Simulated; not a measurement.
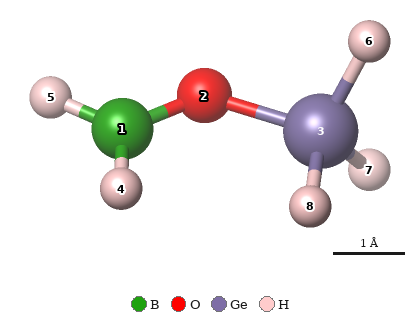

The structure as given in the input (ball-and-stick view, seen at a tilt; atoms are numbered from 1 in the order of the input). Sticks mark near contacts. Bond lengths as drawn: B–H 1.20 to 1.21 Å, B–O 1.34 Å, Ge–H 1.53 to 1.54 Å and Ge–O 1.80 Å.

Molecular dynamics, with input and output: GeBH$_{5}$O (part 1 of 2)

The run: molecular dynamics of GeBH$_{5}$O, SMILES B[O][GeH3]. Method and program: UKS revPBE/6-31G*.

The geometry comes from this level: PBE0-D4/def2-TZVP. Figures and captions count atoms from 1; the log counts them from 0 in places.

## Log
```
Functional definition: revPBE
  name "revPBE"
  cite "Zhang & Yang, Phys. Rev. Lett. 80, 890 (1998) doi:10.1103/PhysRevLett.80.890"
  cite "Perdew, Burke & Ernzerhof, Phys. Rev. Lett. 77, 3865 (1996) doi:10.1103/PhysRevLett.77.3865"
  parameter kappa = 1.245
  parameter beta = 0.06672455060314922
  exchange = pbe_x(kappa = kappa, mu = beta*pi^2/3)
  correlation = pbe_c(beta = beta)
867 factors; their error is unknown
mean field evaluation 1: about -59306.1868 eV, gradient 3.7e1 eV
mean field evaluation 2: about -59276.3966 eV, gradient 9.2e1 eV
mean field evaluation 4: about -59310.7930 eV, gradient 5.6e0 eV
mean field evaluation 8: about -59310.8777 eV, gradient 4.4e-2 eV
mean field evaluation 16: about -59310.8430 eV, gradient 5.0e-5 eV
mean field -59310.84300221 eV, -2179.6332779978 hartree, gradient 5.0e-5 eV, S^2 0.000000; 0 other end points of the search recorded, 0 dependent functions left out
the calculation of the forces begins
reference -59310.84304904 eV, -2179.6332797189 hartree; 25, 25 occupied and 50, 50 virtual orbitals, 867 factors
md step     0: t =     0.00 fs  T =  1000.0 K  F+E_penalty+E_count = -59310.84300221 eV  E_kin = 0.775560 eV  conserved = -59310.06744221 eV  (27 SCF iters)
these checks for a lower state are left out or cut short: starts, cluster_reference, orbital_swaps, neighbouring_geometries, increment
867 factors; their error is unknown
mean field -59310.77870139 eV, -2179.6309149863 hartree, gradient 1.2e-5 eV, S^2 0.000000; 0 other end points of the search recorded, 0 dependent functions left out
the calculation of the forces begins
reference -59310.77874819 eV, -2179.6309167063 hartree; 25, 25 occupied and 50, 50 virtual orbitals, 867 factors
md step     1: t =     1.00 fs  T =   921.3 K  F+E_penalty+E_count = -59310.77870139 eV  E_kin = 0.714561 eV  conserved = -59310.06414088 eV  (29 SCF iters)
[... from here on the SCF iterations and repeated set-up lines of each step are left out, up to the last step ...]
md step     2: t =     2.00 fs  T =   732.8 K  F+E_penalty+E_count = -59310.62681802 eV  E_kin = 0.568325 eV  conserved = -59310.05849320 eV  (28 SCF iters)
md step     3: t =     3.00 fs  T =   536.2 K  F+E_penalty+E_count = -59310.47011210 eV  E_kin = 0.415843 eV  conserved = -59310.05426895 eV  (30 SCF iters)
md step     4: t =     4.00 fs  T =   410.7 K  F+E_penalty+E_count = -59310.37202003 eV  E_kin = 0.318496 eV  conserved = -59310.05352404 eV  (29 SCF iters)
md step     5: t =     5.00 fs  T =   374.4 K  F+E_penalty+E_count = -59310.34544035 eV  E_kin = 0.290380 eV  conserved = -59310.05506051 eV  (28 SCF iters)
md step     6: t =     6.00 fs  T =   401.6 K  F+E_penalty+E_count = -59310.36795771 eV  E_kin = 0.311455 eV  conserved = -59310.05650252 eV  (30 SCF iters)
md step     7: t =     7.00 fs  T =   462.1 K  F+E_penalty+E_count = -59310.41550850 eV  E_kin = 0.358378 eV  conserved = -59310.05713100 eV  (29 SCF iters)
md step     8: t =     8.00 fs  T =   538.0 K  F+E_penalty+E_count = -59310.47499911 eV  E_kin = 0.417249 eV  conserved = -59310.05774982 eV  (27 SCF iters)
md step     9: t =     9.00 fs  T =   612.8 K  F+E_penalty+E_count = -59310.53456875 eV  E_kin = 0.475238 eV  conserved = -59310.05933090 eV  (28 SCF iters)
md step    10: t =    10.00 fs  T =   655.8 K  F+E_penalty+E_count = -59310.57060859 eV  E_kin = 0.508616 eV  conserved = -59310.06199273 eV  (28 SCF iters)
md step    11: t =    11.00 fs  T =   624.9 K  F+E_penalty+E_count = -59310.54849127 eV  E_kin = 0.484609 eV  conserved = -59310.06388215 eV  (29 SCF iters)
md step    12: t =    12.00 fs  T =   505.4 K  F+E_penalty+E_count = -59310.45290684 eV  E_kin = 0.391941 eV  conserved = -59310.06096605 eV  (29 SCF iters)
md step    13: t =    13.00 fs  T =   373.2 K  F+E_penalty+E_count = -59310.34223892 eV  E_kin = 0.289475 eV  conserved = -59310.05276414 eV  (30 SCF iters)
md step    14: t =    14.00 fs  T =   373.8 K  F+E_penalty+E_count = -59310.33968411 eV  E_kin = 0.289926 eV  conserved = -59310.04975845 eV  (30 SCF iters)
md step    15: t =    15.00 fs  T =   551.2 K  F+E_penalty+E_count = -59310.48568070 eV  E_kin = 0.427525 eV  conserved = -59310.05815532 eV  (30 SCF iters)
md step    16: t =    16.00 fs  T =   765.9 K  F+E_penalty+E_count = -59310.66045696 eV  E_kin = 0.593976 eV  conserved = -59310.06648121 eV  (29 SCF iters)
md step    17: t =    17.00 fs  T =   861.7 K  F+E_penalty+E_count = -59310.73471944 eV  E_kin = 0.668310 eV  conserved = -59310.06640909 eV  (29 SCF iters)
md step    18: t =    18.00 fs  T =   817.8 K  F+E_penalty+E_count = -59310.69519973 eV  E_kin = 0.634224 eV  conserved = -59310.06097593 eV  (28 SCF iters)
md step    19: t =    19.00 fs  T =   717.0 K  F+E_penalty+E_count = -59310.61234368 eV  E_kin = 0.556110 eV  conserved = -59310.05623380 eV  (29 SCF iters)
md step    20: t =    20.00 fs  T =   641.6 K  F+E_penalty+E_count = -59310.55292657 eV  E_kin = 0.497586 eV  conserved = -59310.05534083 eV  (30 SCF iters)
md step    21: t =    21.00 fs  T =   612.4 K  F+E_penalty+E_count = -59310.53173247 eV  E_kin = 0.474954 eV  conserved = -59310.05677822 eV  (31 SCF iters)
md step    22: t =    22.00 fs  T =   607.9 K  F+E_penalty+E_count = -59310.52917060 eV  E_kin = 0.471467 eV  conserved = -59310.05770369 eV  (30 SCF iters)
md step    23: t =    23.00 fs  T =   609.9 K  F+E_penalty+E_count = -59310.53040372 eV  E_kin = 0.473009 eV  conserved = -59310.05739459 eV  (30 SCF iters)
md step    24: t =    24.00 fs  T =   620.0 K  F+E_penalty+E_count = -59310.53772011 eV  E_kin = 0.480886 eV  conserved = -59310.05683428 eV  (29 SCF iters)
md step    25: t =    25.00 fs  T =   645.4 K  F+E_penalty+E_count = -59310.55771625 eV  E_kin = 0.500521 eV  conserved = -59310.05719564 eV  (29 SCF iters)
md step    26: t =    26.00 fs  T =   677.4 K  F+E_penalty+E_count = -59310.58440017 eV  E_kin = 0.525326 eV  conserved = -59310.05907438 eV  (29 SCF iters)
md step    27: t =    27.00 fs  T =   682.7 K  F+E_penalty+E_count = -59310.59136010 eV  E_kin = 0.529454 eV  conserved = -59310.06190581 eV  (30 SCF iters)
md step    28: t =    28.00 fs  T =   618.8 K  F+E_penalty+E_count = -59310.54298211 eV  E_kin = 0.479908 eV  conserved = -59310.06307454 eV  (30 SCF iters)
md step    29: t =    29.00 fs  T =   484.6 K  F+E_penalty+E_count = -59310.43481541 eV  E_kin = 0.375849 eV  conserved = -59310.05896601 eV  (30 SCF iters)
these checks for a lower state are left out or cut short: starts, cluster_reference, orbital_swaps, neighbouring_geometries, increment
867 factors; their error is unknown
mean field -59310.33870390 eV, -2179.6147453770 hartree, gradient 1.2e-5 eV, S^2 0.000000; 0 other end points of the search recorded, 0 dependent functions left out
the calculation of the forces begins
reference -59310.33875127 eV, -2179.6147471178 hartree; 25, 25 occupied and 50, 50 virtual orbitals, 867 factors
867 factors; their error is unknown
mean field evaluation 256: about -59310.3387 eV, gradient 7.2e-3 eV
mean field -59310.33870390 eV, -2179.6147453770 hartree, gradient 1.2e-5 eV, S^2 0.000000; 1 other end points of the search recorded, 0 dependent functions left out
the calculation of the forces begins
reference -59310.33875127 eV, -2179.6147471178 hartree; 25, 25 occupied and 50, 50 virtual orbitals, 867 factors
md step    30: t =    30.00 fs  T =   369.8 K  F+E_penalty+E_count = -59310.33870390 eV  E_kin = 0.286804 eV  conserved = -59310.05189993 eV  (28 SCF iters)
```

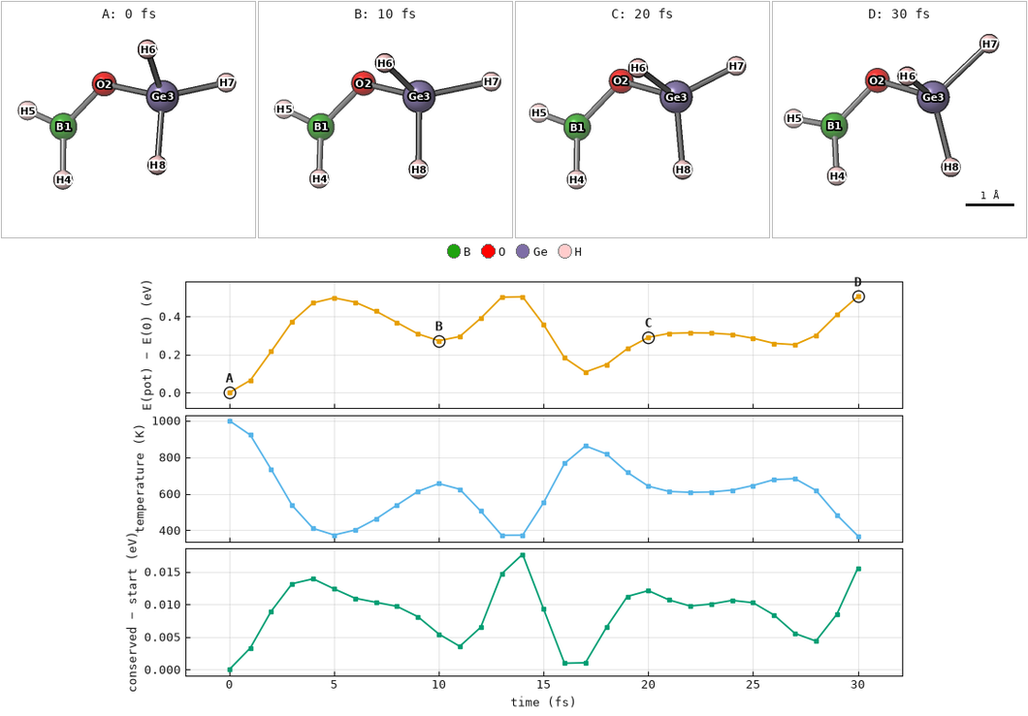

Frames of the molecular dynamics (ball-and-stick, seen at a tilt) above the curves, on which the letters mark them. The trajectory kept here has 31 frames over 30 fs. The temperature starts at 1000 K, ranges from 370 to 1000 K and averages 643 K over the second half. The potential energy ends 0.504 eV above its first value. The conserved quantity stays within 0.018 eV. After an unweighted best fit of the last frame on the first, the root-mean-square displacement is 0.37 Å, and H4 has moved furthest (0.62 Å).

```
Total energy: -59310.33875127 eV, -2179.6147471178 hartree
Atom 0 at    -0.744529     0.982602    -0.890525 Å, force    -0.738529    -0.048291    -0.379379 eV/Å
Atom 1 at     0.508366     0.730813    -0.457452 Å, force     0.395257    -0.849037     1.045040 eV/Å
Atom 2 at     0.607310    -0.717099     0.811144 Å, force     2.354313    -0.448878    -3.305603 eV/Å
Atom 3 at    -1.676880     0.234487    -0.596676 Å, force     0.083628     0.195539    -0.002475 eV/Å
Atom 4 at    -0.944908     1.935757    -1.623058 Å, force     0.154510    -0.059446     0.115696 eV/Å
Atom 5 at     0.385115    -0.263982     2.109530 Å, force    -1.205818     1.420514     3.278310 eV/Å
Atom 6 at     2.210040    -1.041962     1.017311 Å, force    -1.067865    -0.037947    -0.688233 eV/Å
Atom 7 at    -0.328419    -1.826722     0.306817 Å, force     0.024503    -0.172454    -0.063356 eV/Å
Dipole moment:     0.004571    -0.351684     0.328702 e Å
```

## Trajectory as extended XYZ (Å, eV, eV/Å), 31 frames, from step=0 to step=30
```
8
Properties=species:S:1:pos:R:3:forces:R:3 step=0 time_fs=0.0 energy=-59310.84300 temperature=1000.0
B    -0.6918    0.9524   -1.0378   -0.6124   0.0215  -0.3612
O     0.3819    0.7126   -0.2716    0.6860   0.6737  -0.0565
Ge    0.6255   -0.7079    0.8027    0.0146  -0.5126   0.3468
H    -1.6232    0.1838   -1.0571   -0.2038  -0.1369  -0.0247
H    -0.6953    1.9536   -1.7014    0.0321   0.2258  -0.1305
H     0.8193   -0.1403    2.2132    0.0523   0.1068   0.3060
H     1.8921   -1.4067    0.2962    0.2747  -0.1555  -0.0908
H    -0.6163   -1.6046    0.7000   -0.2435  -0.2227   0.0108
8
Properties=species:S:1:pos:R:3:forces:R:3 step=1 time_fs=1.0 energy=-59310.77870 temperature=921.3
B    -0.6894    0.9501   -1.0295   -0.9300   0.1206  -0.5250
O     0.3835    0.7079   -0.2740    0.9350   0.6711   0.0167
Ge    0.6263   -0.7072    0.8007   -0.7058   0.1312   1.6208
H    -1.6292    0.1857   -1.0377   -0.1391  -0.0907  -0.0397
H    -0.6979    1.9565   -1.6909    0.0352   0.1592  -0.1114
H     0.7630   -0.0900    2.2804    0.0269  -0.3689  -0.7278
H     1.8486   -1.4041    0.3078    0.9831  -0.4569  -0.2717
H    -0.6146   -1.6121    0.6822   -0.2053  -0.1656   0.0381
8
Properties=species:S:1:pos:R:3:forces:R:3 step=2 time_fs=2.0 energy=-59310.62682 temperature=732.8
B    -0.6877    0.9479   -1.0216   -1.2202   0.2272  -0.6745
O     0.3857    0.7037   -0.2765    1.1404   0.6660   0.0670
Ge    0.6269   -0.7065    0.7990   -1.4492   0.5977   2.5031
H    -1.6366    0.1866   -1.0186   -0.0526  -0.0274  -0.0549
H    -0.7002    1.9609   -1.6814    0.0347   0.0616  -0.0733
H     0.7071   -0.0432    2.3406    0.0872  -0.7111  -1.4098
H     1.8145   -1.4058    0.3169    1.5939  -0.7300  -0.4260
H    -0.6148   -1.6212    0.6648   -0.1344  -0.0840   0.0683
8
Properties=species:S:1:pos:R:3:forces:R:3 step=3 time_fs=3.0 energy=-59310.47011 temperature=536.2
B    -0.6872    0.9459   -1.0144   -1.4401   0.3276  -0.7828
O     0.3886    0.6998   -0.2789    1.2811   0.6664   0.0794
Ge    0.6274   -0.7057    0.7976   -1.9486   0.7918   2.9866
H    -1.6444    0.1873   -1.0001    0.0350   0.0363  -0.0704
H    -0.7022    1.9659   -1.6727    0.0300  -0.0436  -0.0304
H     0.6519   -0.0032    2.3874    0.1867  -0.9334  -1.8056
H     1.7957   -1.4146    0.3218    1.8999  -0.8521  -0.4735
H    -0.6163   -1.6311    0.6480   -0.0440   0.0069   0.0968
8
Properties=species:S:1:pos:R:3:forces:R:3 step=4 time_fs=4.0 energy=-59310.37202 temperature=410.7
B    -0.6879    0.9442   -1.0078   -1.5539   0.4084  -0.8287
O     0.3922    0.6964   -0.2812    1.3408   0.6787   0.0424
Ge    0.6276   -0.7049    0.7966   -2.0482   0.6759   3.1194
H    -1.6520    0.1884   -0.9822    0.1049   0.0860  -0.0853
H    -0.7038    1.9705   -1.6643    0.0205  -0.1336   0.0037
H     0.5986    0.0279    2.4168    0.2973  -1.0661  -2.0016
H     1.7950   -1.4315    0.3223    1.7870  -0.7414  -0.3695
H    -0.6182   -1.6410    0.6322    0.0517   0.0921   0.1195
8
Properties=species:S:1:pos:R:3:forces:R:3 step=5 time_fs=5.0 energy=-59310.34544 temperature=374.4
B    -0.6900    0.9429   -1.0020   -1.5401   0.4594  -0.8010
O     0.3967    0.6934   -0.2835    1.3116   0.7060  -0.0478
Ge    0.6275   -0.7039    0.7960   -1.7928   0.3154   2.9989
H    -1.6585    0.1903   -0.9651    0.1433   0.1114  -0.0980
H    -0.7053    1.9738   -1.6558    0.0058  -0.1910   0.0192
H     0.5481    0.0487    2.4271    0.4059  -1.1340  -2.0603
H     1.8115   -1.4555    0.3191    1.3271  -0.4271  -0.1445
H    -0.6197   -1.6499    0.6175    0.1392   0.1599   0.1336
8
Properties=species:S:1:pos:R:3:forces:R:3 step=6 time_fs=6.0 energy=-59310.36796 temperature=401.6
B    -0.6935    0.9419   -0.9969   -1.3950   0.4758  -0.7012
O     0.4019    0.6908   -0.2859    1.1955   0.7471  -0.1867
Ge    0.6272   -0.7029    0.7957   -1.3569  -0.1555   2.7369
H    -1.6637    0.1932   -0.9490    0.1436   0.1079  -0.1071
H    -0.7068    1.9753   -1.6472   -0.0136  -0.2058   0.0108
H     0.5014    0.0587    2.4177    0.5064  -1.1502  -2.0125
H     1.8407   -1.4836    0.3147    0.7121  -0.0222   0.1222
H    -0.6198   -1.6574    0.6041    0.2078   0.2029   0.1376
8
Properties=species:S:1:pos:R:3:forces:R:3 step=7 time_fs=7.0 energy=-59310.41551 temperature=462.1
B    -0.6983    0.9414   -0.9924   -1.1327   0.4584  -0.5418
O     0.4079    0.6886   -0.2883    1.0042   0.7972  -0.3623
Ge    0.6268   -0.7019    0.7959   -0.9027  -0.6209   2.4035
H    -1.6675    0.1972   -0.9339    0.1065   0.0763  -0.1110
H    -0.7083    1.9748   -1.6384   -0.0366  -0.1766  -0.0214
H     0.4597    0.0577    2.3890    0.5939  -1.1143  -1.8588
H     1.8767   -1.5119    0.3113    0.1170   0.3629   0.3613
H    -0.6179   -1.6628    0.5920    0.2504   0.2170   0.1305
8
Properties=species:S:1:pos:R:3:forces:R:3 step=8 time_fs=8.0 energy=-59310.47500 temperature=538.0
B    -0.7040    0.9413   -0.9884   -0.7823   0.4129  -0.3433
O     0.4144    0.6869   -0.2910    0.7565   0.8493  -0.5585
Ge    0.6262   -0.7010    0.7964   -0.5083  -1.0336   2.0001
H    -1.6703    0.2019   -0.9199    0.0398   0.0227  -0.1087
H    -0.7102    1.9727   -1.6298   -0.0616  -0.1099  -0.0726
H     0.4236    0.0461    2.3426    0.6594  -1.0106  -1.5687
H     1.9138   -1.5368    0.3115   -0.3667   0.6681   0.5397
H    -0.6136   -1.6663    0.5811    0.2631   0.2011   0.1120
8
Properties=species:S:1:pos:R:3:forces:R:3 step=9 time_fs=9.0 energy=-59310.53457 temperature=612.8
B    -0.7105    0.9416   -0.9847   -0.3834   0.3484  -0.1312
O     0.4215    0.6858   -0.2940    0.4747   0.8962  -0.7574
Ge    0.6255   -0.7003    0.7971   -0.1767  -1.4114   1.4662
H    -1.6726    0.2068   -0.9069   -0.0411  -0.0417  -0.1002
H    -0.7127    1.9694   -1.6220   -0.0869  -0.0207  -0.1333
H     0.3938    0.0247    2.2811    0.6852  -0.8063  -1.0794
H     1.9473   -1.5552    0.3168   -0.7169   0.8792   0.6534
H    -0.6068   -1.6677    0.5713    0.2452   0.1562   0.0818
8
Properties=species:S:1:pos:R:3:forces:R:3 step=10 time_fs=10.0 energy=-59310.57061 temperature=655.8
B    -0.7173    0.9422   -0.9812    0.0192   0.2765   0.0688
O     0.4288    0.6852   -0.2975    0.1809   0.9312  -0.9422
Ge    0.6248   -0.6997    0.7981    0.1304  -1.8105   0.7031
H    -1.6754    0.2113   -0.8949   -0.1162  -0.1016  -0.0865
H    -0.7160    1.9660   -1.6154   -0.1106   0.0699  -0.1902
H     0.3706   -0.0043    2.2092    0.6411  -0.4546  -0.3031
H     1.9741   -1.5652    0.3284   -0.9430   1.0036   0.7099
H    -0.5977   -1.6677    0.5623    0.1982   0.0855   0.0402
```

The run behind this (8 atoms in its input) took 59 s of wall time on 2 threads of Arm Neoverse V1. Launch command: `dft run in.yaml --threads 2 --pin off --events-out ev --progress --plain --max-ram 4352MiB`. The host was shared, so the time is rough. The program was a development build.
